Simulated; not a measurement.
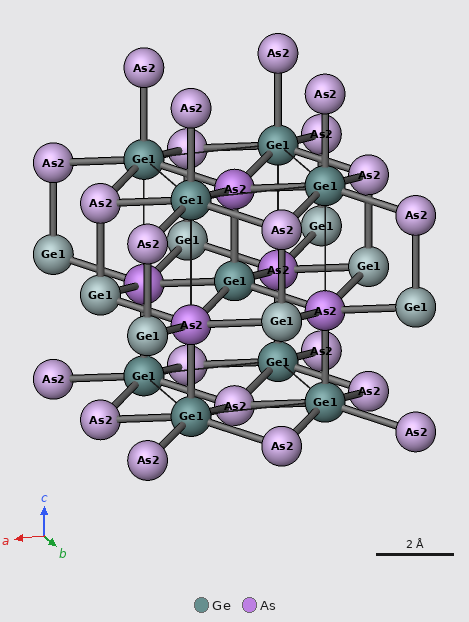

Figure 1. The input geometry (ball-and-stick view of the cell 2 times as large as that of the calculation, set on its symmetry axes, seen at an oblique angle; neighbours outside the cell are drawn fainter; atoms are numbered from 1 in the order of the input). An atom can appear more than once, as a periodic image.

## Single-point calculation, with input and output: GeAs

The run: single-point calculation of GeAs (I4mm, 2 atoms in the cell). Method and program: DFT, PBE, plane waves, PAW, no spin polarisation.

The structure derives from an entry of the Crystallography Open Database. Figures and captions count atoms from 1; the log counts them from 0 in places.

## Input
```yaml
crystal:
  lattice:
    - [-1.846281992166, 1.846281992166, 2.951544925624]
    - [1.846281992166, -1.846281992166, 2.951544925624]
    - [1.846281992166, 1.846281992166, -2.951544925624]
  atoms:
    - { symbol: Ge, position: [-0.00469510375019, -0.00469510375019, 3.031561438804e-34] }
    - { symbol: As, position: [0.4186951037502, 0.4186951037502, -4.749611787555e-33] }
basis:
  ecutwfc: 420
  ecutrho_ratio: 4
kpoints:
  mp_grid: { grid: [8, 8, 8] }
hamiltonian:
  xc: pbe
scf:
  occupations: { method: gaussian, width: 0.05 }
  initial_density: { chi_scale: 0.3 }
output:
  forces: true
  stress: true
  write_density: true
  write_potential: true
  elf: true
  volumetric_format: npy
accuracy: medium
```

Machine: 4 threads of Arm Neoverse V2, 24 GiB of memory available, shared host.

Command:
```bash
dft run input.yaml --threads 4 --pin off --max-ram 8192MiB --backend cpu --events-out ev --progress --plain --runs-dir out
```

## Output
```
Engine: dft, aarch64-unknown-linux-gnu
Pseudopotentials: kind: paw
Pseudopotential: Ge, paw, valence charge 14, recommended cutoff 420 eV (normal), Ge.paw
Pseudopotential: As, paw, valence charge 15, recommended cutoff 420 eV (normal), As.paw
Functional definition: PBE
  parameter kappa = 0.804
  parameter beta = 0.06672455060314922
  exchange = pbe_x(kappa = kappa, mu = beta*pi^2/3)
  correlation = pbe_c(beta = beta)
Crystal: 2 atoms, lattice volume = 40.244 Å³
Basis set: ecut = 420 eV, 789 PW (Γ), exchange–correlation on 54×54×54 points (8 copies of the dense FFT grid, shifted against one another)
Bands: 19, of which v1, the nominal top of the filled ones, is band 15 counted from 1 (14 counted from 0)
Symmetry: 8 space group operations
Space group: I4mm (ITA 107), of the structure as read, at distance tolerance 3.4e-5 Å
k-points: 59 of 512 (time reversal used)
Non-local potential: Ge, projectors of the file, l = 0: 2, l = 1: 2, l = 2: 3, l = 3: 1
Non-local potential: As, projectors of the file, l = 0: 2, l = 1: 2, l = 2: 3, l = 3: 1
PAW form: soft (Blöchl's): semilocal exchange-correlation on the pseudo side does not see the compensation charge
PAW one-centre angular grid: Ge, 590 points (default); XC on 64 Gauss nodes
PAW one-centre angular grid: As, 590 points (default); XC on 64 Gauss nodes
Initial density: superposition of atomic densities (chi_scale 0.3, normalization cell, long waves kept (reshape's long-wave potential 0.00 eV rms))
Initial wavefunctions: pseudopotential atomic-orbital guess
Functional: x = pbe(κ = 0.804, μ = 0.2195149727645171), c = pbe(β = 0.06672455060314922)
SCF iter   1: F=—  HF=-9151.170980 eV  |F-HF|=—  |Δ(HF+E_count)|=         —  Δρ=3.72e-2  dr2=6.29e-1  ethr=3.10e-3  ⟨swp⟩=5.9  Hψ=4948  notcnv=0
preconditioner: auto → Kerker (q_TF=auto, 2.583 Å⁻¹)  [metal: Δε(μ)=0.036 eV  Ē_g=10.645 eV  σ=0.050 eV  W_gap=0.36  n_scr=14 (ndim 8)  ℏωp=17.6 eV  f_vac=0.000  D(μ)=1.13/eV (n_scr^D=10)]
SCF iter   2: F=—  HF=-9151.036477 eV  |F-HF|=—  |Δ(HF+E_count)|=   1.35e-1  Δρ=2.06e-2  dr2=1.87e-1  ethr=2.17e-3  ⟨swp⟩=2.0  Hψ=1832  notcnv=0  defer=20
preconditioner: auto → none  [insulator: Δε(μ)=0.054 eV  Ē_g=20.947 eV  σ=0.050 eV  W_gap=0.53  n_scr=14 (ndim 8)  ℏωp=25.5 eV  f_vac=0.000  D(μ)=0.94/eV (n_scr^D=8)  ε∞_Penn≈2.5]
SCF iter   3: F=—  HF=-9150.982497 eV  |F-HF|=—  |Δ(HF+E_count)|=   5.40e-2  Δρ=5.87e-3  dr2=8.03e-3  ethr=6.44e-4  ⟨swp⟩=2.2  Hψ=1957  notcnv=0  defer=20
SCF iter   4: F=—  HF=-9150.975691 eV  |F-HF|=—  |Δ(HF+E_count)|=   6.81e-3  Δρ=1.25e-3  dr2=7.36e-4  ethr=2.77e-5  ⟨swp⟩=2.0  Hψ=2202  notcnv=0  defer=20
SCF iter   5: F=—  HF=-9150.975810 eV  |F-HF|=—  |Δ(HF+E_count)|=   1.18e-4  Δρ=2.12e-4  dr2=1.47e-5  ethr=2.54e-6  ⟨swp⟩=2.0  Hψ=1660  notcnv=0  defer=20
SCF iter   6: F=—  HF=-9150.975792 eV  |F-HF|=—  |Δ(HF+E_count)|=   1.79e-5  Δρ=1.02e-4  dr2=3.07e-6  ethr=5.06e-8  ⟨swp⟩=2.0  Hψ=1976  notcnv=0  defer=20
SCF iter   7: F=—  HF=-9150.975791 eV  |F-HF|=—  |Δ(HF+E_count)|=   2.98e-7  Δρ=2.37e-5  dr2=2.99e-7  ethr=1.06e-8  ⟨swp⟩=2.0  Hψ=1962  notcnv=0  defer=20
SCF iter   8: F=-9150.975791 eV  HF=-9150.975791 eV  |F-HF|=3.16e-8  |Δ(HF+E_count)|=   1.47e-7  Δρ=7.45e-6  dr2=3.35e-8  ethr=3.45e-10  ⟨swp⟩=9.5  Hψ=7335  notcnv=0
SCF 1 converged in 8 iterations: F = -9150.975791 eV  dr2 = 3.35e-8
  greatest PAW one-centre occupation: 0.999 electrons in one spin orbital (limit 2), on the As atom at site 1 (counted from 0), in its partial waves of l = 2
```

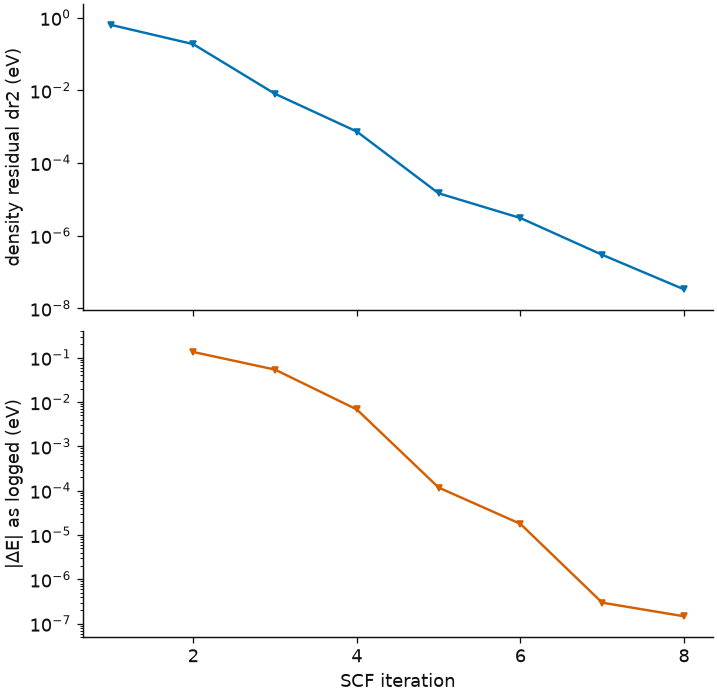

Figure 2. Convergence of the self-consistent field: density residual dr2 and size of the energy change against the SCF iteration. The residual falls at every step.

```
SCF converged after 8 iterations
Free energy (F): -9150.975791 eV
Harris-Foulkes:  -9150.975791 eV  (|F-HF|=3.16e-8)
Internal energy: -9150.973902 eV  (E = F + TS)
E sigma→0 (E₀):  -9150.974847 eV
Entropy (-TS):   -0.001889 eV (-0.945 meV/atom)
Fermi energy:    10.676538 eV
--- Per-component energies (eV) ---
  E_band       = -346.752775
  E_kinetic    = 214.205426
  E_local      = -3858.088372  (includes V_loc(G=0)·N_el)
  E_nonlocal   = -253.766755
  E_hartree    = 1886.129940
  E_xc         = -155.110773
  E_vxc        = -144.256200  (∫ρ·V_xc dr)
  E_paw        = -3853.031566  (= ΣΔE_a)
  E_vpaw       = -77.100302  (= ΣTr[D̂ρ^β])
  E_aug_tail   = 0.000333  (compensation charges beyond the density's cutoff)
  E_ewald      = -3131.312135
  E_smearing   = -0.001889  (= −TS)
  E_closure    = -0.000000  (closes the sum)
  Σ components = -9150.975791   (vs F -9150.975791, Δ=0.00e0)
--- Forces (eV/Å), atoms counted from 1 ---
  atom   1  Ge    -0.00000000     0.00000000    -0.00168110
  atom   2  As     0.00000000    -0.00000000     0.00165866
  max |Σ_I F_I| component: 2.24e-5 eV/Å
--- Stress (GPa, compression-positive) ---
        3.197425       0.000000      -0.000000
        0.000000       3.197425       0.000000
       -0.000000       0.000000       3.270179
  P = ⅓ Tr σ = 3.2217 GPa (32.217 kbar)
--- Band table (eV; the first three rows and the last of 59) ---
  k-point 0: bands = ["-25.0254", "-25.0218", "-24.9972", "-24.9971", "-24.9971", "-14.0399", "-14.0381", "-14.0340", "-14.0219", "-14.0219", "-3.3930", "8.1057", "9.5265", "9.5265", "10.0303", "14.1510", "15.3971", "15.3971", "16.5567"]
  k-point 1: bands = ["-25.0255", "-25.0210", "-24.9972", "-24.9969", "-24.9968", "-14.0425", "-14.0356", "-14.0331", "-14.0227", "-14.0208", "-3.0859", "6.3954", "8.8616", "9.3927", "11.8112", "14.0178", "14.5055", "14.7923", "17.8161"]
  k-point 2: bands = ["-25.0261", "-25.0192", "-24.9977", "-24.9963", "-24.9962", "-14.0494", "-14.0305", "-14.0294", "-14.0245", "-14.0184", "-2.1916", "4.8020", "7.7069", "8.0754", "10.4716", "13.7093", "14.8620", "15.8907", "18.6731"]
  k-point 58: bands = ["-25.0247", "-25.0224", "-24.9977", "-24.9949", "-24.9949", "-14.0458", "-14.0408", "-14.0376", "-14.0136", "-14.0136", "-0.9803", "2.7477", "7.0183", "7.6151", "7.6151", "13.8802", "19.0955", "19.0955", "20.0298"]
```

## File v_z.tsv
```
# z_ang	v_es[eV]	v_tot[eV]
# format = dft-planar-average/11
# xc	pbe
# density_cutoff_ev	1680
# datasets	Ge=:simpson_from_first_knot:soft	As=:simpson_from_first_knot:soft
# lattice	-1.846281992	1.846281992	2.951544926
# lattice	1.846281992	-1.846281992	2.951544926
# lattice	1.846281992	1.846281992	-2.951544926
# sites	2
# site	32	0.000000000	0.000000000	-0.027715619
# site	33	-0.000000000	-0.000000000	2.471594818
0.000000	2.830401e0	-9.706409e0
0.145952	2.870068e0	-9.609846e0
0.291904	3.000925e0	-9.304854e0
0.437856	3.255899e0	-8.754513e0
0.583808	3.682871e0	-7.914931e0
0.729760	4.339962e0	-6.750099e0
0.875712	5.281242e0	-5.257634e0
1.021663	6.516423e0	-3.487107e0
1.167615	7.953587e0	-1.554149e0
1.313567	9.384675e0	3.343105e-1
1.459519	1.057083e1	1.916297e0
1.605471	1.138959e1	3.028879e0
1.751423	1.187669e1	3.696335e0
1.897375	1.210742e1	4.010652e0
2.043327	1.210742e1	4.010652e0
2.189279	1.187669e1	3.696335e0
2.335231	1.138959e1	3.028879e0
2.481183	1.057083e1	1.916297e0
2.627135	9.384675e0	3.343105e-1
2.773087	7.953587e0	-1.554149e0
2.919038	6.516423e0	-3.487107e0
3.064990	5.281242e0	-5.257634e0
3.210942	4.339962e0	-6.750099e0
3.356894	3.682871e0	-7.914931e0
3.502846	3.255899e0	-8.754513e0
3.648798	3.000925e0	-9.304854e0
3.794750	2.870068e0	-9.609846e0
```

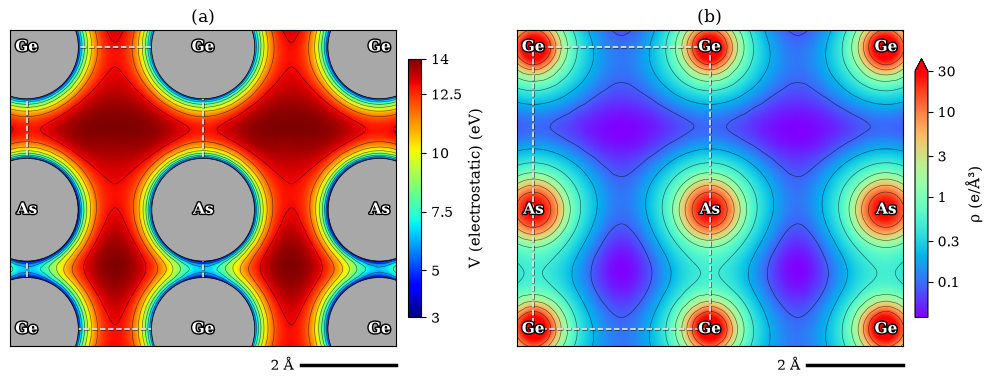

Figure 3. (a) electrostatic potential (local pseudopotential plus Hartree) felt by an electron; (b) valence pseudo-density on the (100) plane of the conventional cell. Grey discs, where drawn, cover atomic cores. The section cuts through Ge and As sites. Ge–As (2.50 Å): the density is about 0.5 e/Å³ at the midpoint. Away from the nuclei the density in this plane falls to 0.04 e/Å³ at its lowest. Outside the cores the potential energy rises away from the atoms and is highest about 2.2 Å from the nearest atoms; outside the discs it spans about 10 eV, and its zero is arbitrary. In a PAW calculation such maps are meaningful between the atoms, not at the nuclei.

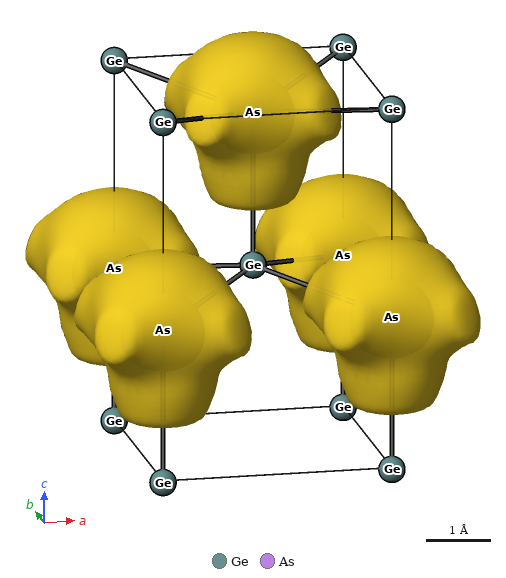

Figure 4. Isosurface of the ELF at 0.55 (yellow), seen slightly off an axis. Only the valence region is drawn (cores and ρ < 0.01 e/Å³ removed). Sticks mark near contacts. The outline is the cell set on symmetry axes. Ge–As (2.65 Å): the ELF is about 0.65 at the midpoint.

## Key numbers

| quantity | value |
| --- | --- |
| outcome | converged |
| space group (tolerance 0.01 Å) | I4mm (107) |
| electrons treated | 29 |
| free energy | −9150.9758 eV |
| Fermi energy | 10.677 eV |
| pressure | 3.22 GPa |
| largest force (length of the vector) | 0.002 eV/Å |
| wall time | 1.9 s (CPU time 6.7 s) |
| peak memory | 0.35 GiB |

Settings chosen away from the usual ones: accuracy = "medium", scf.initial_density.chi_scale = 0.3.
